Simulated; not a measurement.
**Run report: SrYSi4N7, field-gradient calculation (part 1 of 2)**

SrYSi4N7 (P6₃mc, 26 atoms in the cell), computed with DFT, r2SCAN, plane-wave PAW, default files, scalar-relativistic, no spin polarisation.

It belongs to a series of runs on one base structure; here: functional r2SCAN at the relaxed positions. Figures and captions count atoms from 1; the log counts them from 0 in places.

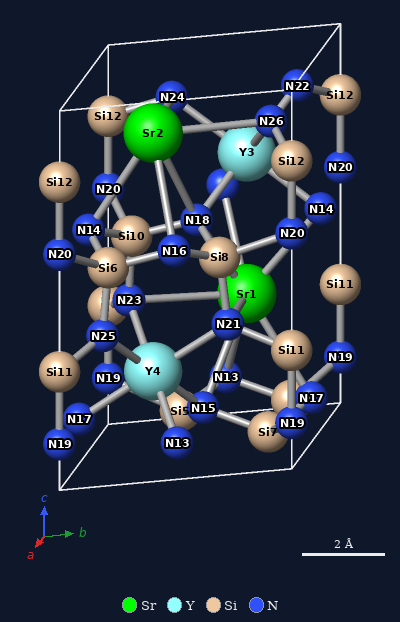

*The structure as given in the input (ball-and-stick view of the cell of the calculation, seen at an oblique angle; atoms are numbered from 1 in the order of the input).*

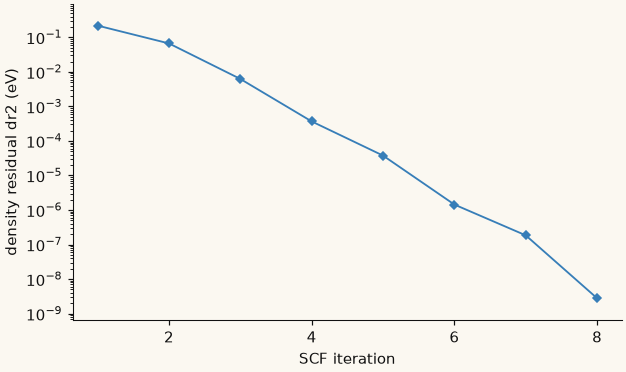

*Convergence of the self-consistent field: density residual dr2 against the SCF iteration.*

The residual falls at every step.

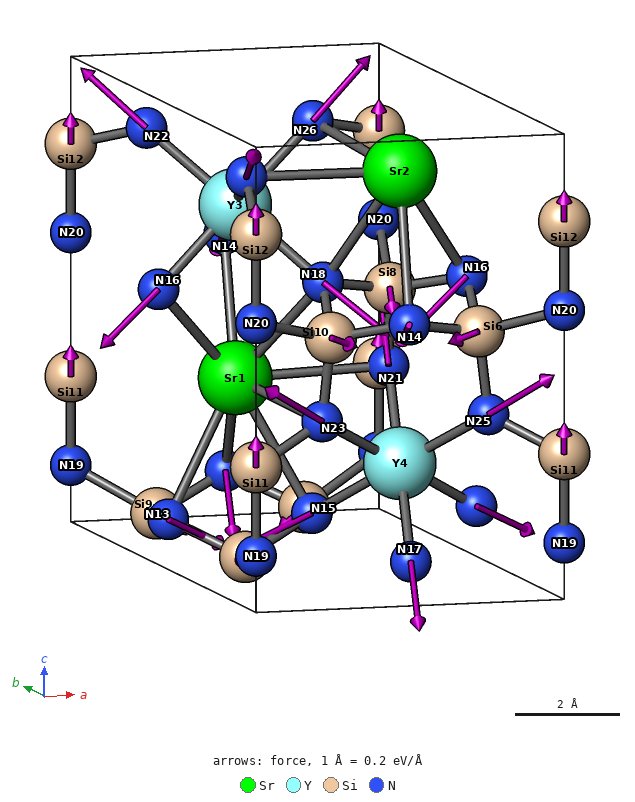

*Forces on the atoms as pink arrows (ball-and-stick view of the cell of the calculation, seen at an oblique angle; atoms are numbered from 1 in the order of the input); the smallest are left out.*

The largest act on N21, N22, N23, N24, N25, N26 (0.35 eV/Å); N13, N14, N15, N16, N17, N18 (0.34 eV/Å); Si5, Si6, Si7, Si8, Si9, Si10 (0.15 eV/Å); Si11, Si12 (0.13 eV/Å). The geometry is not a stationary point of this energy.

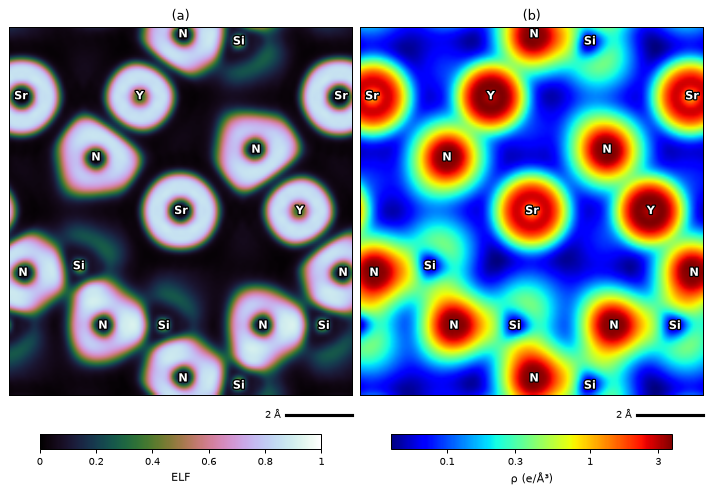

*(a) ELF; (b) valence pseudo-density on the (110) plane of the conventional cell.*

Atoms in the plane: Sr, Y, Si and N. Si–N (1.70 Å): ρ at the midpoint is about 1.2 e/Å³; the ELF peaks at about 0.90 between the atoms (a shared but strongly polarised pair). Y–N (2.27 Å): ρ at the midpoint is about 0.47 e/Å³; the ELF peaks at about 0.85 in the valence shell of N, 0.7 Å from its nucleus, and drops to about 0.15 between the two atoms. Sr–N (2.93 Å): the density is about 0.12 e/Å³ at the midpoint; the ELF is about 0.05 at the midpoint (two separate closed shells). Away from the nuclei the density in this plane falls to 0.04 e/Å³ at its lowest. The strong features right at Sr and Y lie inside the PAW spheres (semicore, d or f shells) and say nothing about bonding. Core electrons are frozen (PAW), so the fields are smoothed inside the atomic spheres.

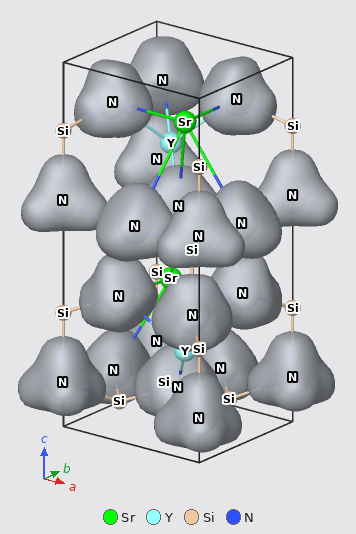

*Isosurface of the electron localisation function at 0.7 (grey), seen slightly off an axis. Only the valence region is drawn (cores and ρ < 0.01 e/Å³ removed). Sticks mark near contacts. The outline is the cell set on symmetry axes.*

Along the contacts the grid gives the following. Si–N (1.69 Å): the ELF peaks at about 0.90 between the atoms, which marks a shared but strongly polarised pair. Y–N (2.27 Å): the ELF peaks at about 0.85 in the valence shell of N, 0.7 Å from its nucleus, and drops to about 0.15 between the two atoms.

The input and output of the run follow.

**Input**
```yaml
crystal:
  lattice:
    - [5.997, 0.0, 0.0]
    - [-2.9985, 5.1935543465, 0.0]
    - [0.0, 0.0, 9.659]
  atoms:
    - { symbol: Sr, position: [0.3333333333, 0.6666666667, 0.3650491929] }
    - { symbol: Sr, position: [0.6666666667, 0.3333333333, 0.8650491929] }
    - { symbol: "Y", position: [0.3333333333, 0.6666666667, 0.7371262737] }
    - { symbol: "Y", position: [0.6666666667, 0.3333333333, 0.2371262737] }
    - { symbol: Si, position: [0.173546255, 0.3470925099, 0.0469417863] }
    - { symbol: Si, position: [0.826453745, 0.173546255, 0.5469417863] }
    - { symbol: Si, position: [0.6529074901, 0.826453745, 0.0469417863] }
    - { symbol: Si, position: [0.826453745, 0.6529074901, 0.5469417863] }
    - { symbol: Si, position: [0.173546255, 0.826453745, 0.0469417863] }
    - { symbol: Si, position: [0.3470925099, 0.173546255, 0.5469417863] }
    - { symbol: Si, position: [0.0, 0.0, 0.3123782968] }
    - { symbol: Si, position: [0.0, 0.0, 0.8123782968] }
    - { symbol: "N", position: [0.0226044091, 0.5113022046, 0.0999011422] }
    - { symbol: "N", position: [0.5113022046, 0.0226044091, 0.5999011422] }
    - { symbol: "N", position: [0.4886977954, 0.5113022046, 0.0999011422] }
    - { symbol: "N", position: [0.9773955909, 0.4886977954, 0.5999011422] }
    - { symbol: "N", position: [0.4886977954, 0.9773955909, 0.0999011422] }
    - { symbol: "N", position: [0.5113022046, 0.4886977954, 0.5999011422] }
    - { symbol: "N", position: [0.0, 0.0, 0.1216257947] }
    - { symbol: "N", position: [0.0, 0.0, 0.6216257947] }
    - { symbol: "N", position: [0.8465516962, 0.6931033923, 0.3720305521] }
    - { symbol: "N", position: [0.1534483038, 0.8465516962, 0.8720305521] }
    - { symbol: "N", position: [0.3068966077, 0.1534483038, 0.3720305521] }
    - { symbol: "N", position: [0.1534483038, 0.3068966077, 0.8720305521] }
    - { symbol: "N", position: [0.8465516962, 0.1534483038, 0.3720305521] }
    - { symbol: "N", position: [0.6931033923, 0.8465516962, 0.8720305521] }
kpoints:
  mp_grid: { grid: [5, 5, 3] }
scf:
  occupations: { method: fermi_dirac, width: 0.02 }
hamiltonian:
  xc: r2scan
  pseudopotentials: { kind: paw }
output:
  forces: true
  stress: true
  populations: true
  efg:
    quadrupole_moments_barn: { Sr: 0.305, "N": 0.02044 }
    contact_densities: true
  write_density: true
  write_potential: true
  elf: true
  volumetric_format: npy
```

Run as:
```bash
dft run input.yaml --threads 1 --pin off --max-ram 2560MiB --backend cpu --events-out ev --progress --plain --runs-dir out
```

**The program's output**
```
Sr, Y: output.efg is read without spin–orbit coupling, which moves field gradients at and beside such atoms by some per cent and up to a factor of two; PAW files take it under magnetization.noncollinear and magnetization.spin_orbit
Engine: dft, x86_64-unknown-linux-gnu
Pseudopotentials: kind: paw
Pseudopotential: Sr, paw, valence charge 10, recommended cutoff 500 eV (meta_gga), Sr.paw
Pseudopotential: Y, paw, valence charge 11, recommended cutoff 500 eV (meta_gga), Y.paw
Pseudopotential: Si, paw, valence charge 4, recommended cutoff 500 eV (meta_gga), Si.paw
Pseudopotential: N, paw, valence charge 5, recommended cutoff 500 eV (meta_gga), N.paw
Functional definition: r2SCAN
  parameter k0 = 0.174
  parameter k1 = 0.065
  parameter a1 = 4.9479
  exchange = r2scan_x(k0 = k0, k1 = k1, a1 = a1)
  correlation = r2scan_c
Crystal: 26 atoms, lattice volume = 300.837 Å³
Basis set: ecut = 500 eV, 7559 PW (Γ), exchange–correlation on 180×180×288 points (64 copies of the dense FFT grid, shifted against one another)
Bands: 98, of which v1, the nominal top of the filled ones, is band 72 counted from 1 (71 counted from 0)
Symmetry: 12 space group operations
Space group: P63mc (ITA 186), of the structure as read, at distance tolerance 6.7e-5 Å
k-points: 10 of 75 (time reversal used)
Non-local potential: Sr, projectors of the file, l = 0: 3, l = 1: 2, l = 2: 2
Non-local potential: Y, projectors of the file, l = 0: 3, l = 1: 2, l = 2: 2, l = 3: 1
Non-local potential: Si, projectors of the file, l = 0: 2, l = 1: 2, l = 2: 2
Non-local potential: N, projectors of the file, l = 0: 2, l = 1: 2, l = 2: 1
PAW form: soft (Blöchl's): semilocal exchange-correlation on the pseudo side does not see the compensation charge
PAW frozen core: Sr, regenerated for the run's functional (the file was generated under x = pbe(κ = 0.804, μ = 0.2195149727645171), c = pbe(β = 0.06672455060314922))
PAW frozen core: Y, regenerated for the run's functional (the file was generated under x = pbe(κ = 0.804, μ = 0.2195149727645171), c = pbe(β = 0.06672455060314922))
PAW frozen core: Si, regenerated for the run's functional (the file was generated under x = pbe(κ = 0.804, μ = 0.2195149727645171), c = pbe(β = 0.06672455060314922))
PAW frozen core: N, regenerated for the run's functional (the file was generated under x = pbe(κ = 0.804, μ = 0.2195149727645171), c = pbe(β = 0.06672455060314922))
PAW one-centre angular grid: Sr, 302 points (default); XC on 160 Gauss nodes
PAW one-centre angular grid: Y, 590 points (default); XC on 160 Gauss nodes
PAW one-centre angular grid: Si, 302 points (default); XC on 160 Gauss nodes
PAW one-centre angular grid: N, 302 points (default); XC on 160 Gauss nodes
Initial density: superposition of atomic densities (neutral atoms: chi_scale 0, normalization atom), corrected by the library's trained network
Initial wavefunctions: pseudopotential atomic-orbital guess
Functional: x = r2scan, c = r2scan; τ floored in thin density (d = 2e-4 eV/Å³)
SCF iter   1: F=—  HF=-25367.011844 eV  |F-HF|=—  |Δ(HF+E_count)|=         —  Δρ=8.09e-3  dr2=2.19e-1  dr2_τ=2.40e0  ethr=1.77e-3  ⟨swp⟩=8.1  Hψ=5296  notcnv=0  defer=80
preconditioner: auto → Resta (q_TF=auto, 2.413 Å⁻¹)  ε∞=3.6  [insulator: Δε(μ)=3.611 eV  Ē_g=15.415 eV  σ=0.020 eV  W_gap=1.00  n_scr=66 (ndim 8)  ℏωp=25.0 eV  f_vac=0.000  D(μ)=0.00/eV (n_scr^D=0)  ε∞_Penn≈3.6]
SCF iter   2: F=—  HF=-25367.750435 eV  |F-HF|=—  |Δ(HF+E_count)|=   7.39e-1  Δρ=5.45e-3  dr2=6.67e-2  dr2_τ=3.17e-3  ethr=1.52e-4  ⟨swp⟩=3.0  Hψ=1919  notcnv=0  defer=203
SCF iter   3: F=—  HF=-25367.739284 eV  |F-HF|=—  |Δ(HF+E_count)|=   1.12e-2  Δρ=1.44e-3  dr2=6.25e-3  dr2_τ=1.59e-3  ethr=4.63e-5  ⟨swp⟩=2.0  Hψ=1454  notcnv=0  defer=203
SCF iter   4: F=—  HF=-25367.738151 eV  |F-HF|=—  |Δ(HF+E_count)|=   1.13e-3  Δρ=4.26e-4  dr2=3.68e-4  dr2_τ=1.27e-4  ethr=4.34e-6  ⟨swp⟩=2.0  Hψ=1447  notcnv=0  defer=203
SCF iter   5: F=—  HF=-25367.738159 eV  |F-HF|=—  |Δ(HF+E_count)|=   7.44e-6  Δρ=1.25e-4  dr2=3.77e-5  dr2_τ=1.95e-6  ethr=2.56e-7  ⟨swp⟩=2.0  Hψ=1311  notcnv=0  defer=203
SCF iter   6: F=—  HF=-25367.738117 eV  |F-HF|=—  |Δ(HF+E_count)|=   4.14e-5  Δρ=2.08e-5  dr2=1.44e-6  dr2_τ=6.37e-8  ethr=2.62e-8  ⟨swp⟩=2.0  Hψ=1477  notcnv=0  defer=203
SCF iter   7: F=—  HF=-25367.738118 eV  |F-HF|=—  |Δ(HF+E_count)|=   3.95e-7  Δρ=7.39e-6  dr2=1.85e-7  dr2_τ=1.40e-8  ethr=9.99e-10  ⟨swp⟩=2.0  Hψ=1477  notcnv=0  defer=203
SCF iter   8: F=-25367.738118 eV  HF=-25367.738118 eV  |F-HF|=8.66e-10  |Δ(HF+E_count)|=   1.62e-8  Δρ=1.01e-6  dr2=2.79e-9  dr2_τ=6.29e-10  ethr=6.94e-11  ⟨swp⟩=18.4  Hψ=8460  notcnv=0
SCF 1 converged in 8 iterations: F = -25367.738118 eV  dr2 = 2.79e-9
  greatest PAW one-centre occupation: 0.997 electrons in one spin orbital (limit 2), on the Y atom at site 3 (counted from 0), in its partial waves of l = 0
SCF converged after 8 iterations
Free energy (F): -25367.738118 eV
Harris-Foulkes:  -25367.738118 eV  (|F-HF|=8.66e-10)
Internal energy: -25367.738118 eV  (E = F + TS)
E sigma→0 (E₀):  -25367.738118 eV
Fermi energy:    11.567577 eV
--- Per-component energies (eV) ---
  E_band       = -112.666757
  E_kinetic    = 3365.493663
  E_local      = -5054.955427  (includes V_loc(G=0)·N_el)
  E_nonlocal   = 1317.862424
  E_hartree    = 1524.326130
  E_xc         = -1948.313558
  E_vxc        = -2438.455800  (∫ρ·V_xc dr)
  E_paw        = -17079.554014  (= ΣΔE_a)
  E_vpaw       = -483.346326  (= ΣTr[D̂ρ^β])
  E_aug_tail   = 0.000278  (compensation charges beyond the density's cutoff)
  E_vtau       = 132.083621  (kinetic-family band-sum trace: ∫τ·v_τ [+ j·A + Jᵃ·Aᵃ] dr)
  E_ewald      = -7490.972266
  E_core_change = -1.625348  (= ΣΔE_core)
  E_smearing   = -0.000000  (= −TS)
  E_closure    = -0.000000  (closes the sum)
  Σ components = -25367.738118   (vs F -25367.738118, Δ=0.00e0)
--- Forces (eV/Å), atoms counted from 1 ---
  atom   1  Sr     0.00000000    -0.00000000     0.00197495
  atom   2  Sr     0.00000000     0.00000000     0.00197495
  atom   3  Y     -0.00000000    -0.00000000    -0.00920610
  atom   4  Y      0.00000000     0.00000000    -0.00920610
  atom   5  Si     0.00000000     0.13155946    -0.07163740
  atom   6  Si    -0.11393383     0.06577973    -0.07163740
  atom   7  Si    -0.11393383    -0.06577973    -0.07163740
  atom   8  Si     0.00000000    -0.13155946    -0.07163740
  atom   9  Si     0.11393383    -0.06577973    -0.07163740
  atom  10  Si     0.11393383     0.06577973    -0.07163740
  atom  11  Si    -0.00000000     0.00000000     0.13479571
  atom  12  Si    -0.00000000     0.00000000     0.13479571
  atom  13  N      0.24597865     0.14201584    -0.18241477
  atom  14  N      0.00000000     0.28403167    -0.18241477
  atom  15  N     -0.24597865     0.14201584    -0.18241477
  atom  16  N     -0.24597865    -0.14201584    -0.18241477
  atom  17  N      0.00000000    -0.28403167    -0.18241477
  atom  18  N      0.24597865    -0.14201584    -0.18241477
  atom  19  N      0.00000000     0.00000000     0.00956251
  atom  20  N      0.00000000    -0.00000000     0.00956251
  atom  21  N      0.00000000     0.28006350     0.20835497
  atom  22  N     -0.24254211     0.14003175     0.20835497
  atom  23  N     -0.24254211    -0.14003175     0.20835497
  atom  24  N      0.00000000    -0.28006350     0.20835497
  atom  25  N      0.24254211    -0.14003175     0.20835497
  atom  26  N      0.24254211     0.14003175     0.20835497
  max |Σ_I F_I| component: 7.10e-5 eV/Å
--- Stress (GPa, compression-positive) ---
        2.685464       0.000000      -0.000000
        0.000000       2.685464      -0.000000
       -0.000000      -0.000000       6.024766
  P = ⅓ Tr σ = 3.7986 GPa (37.986 kbar)
```

The run behind this (26 atoms in its input) needed 65 s on one thread (processor not recorded). The program was a development build.
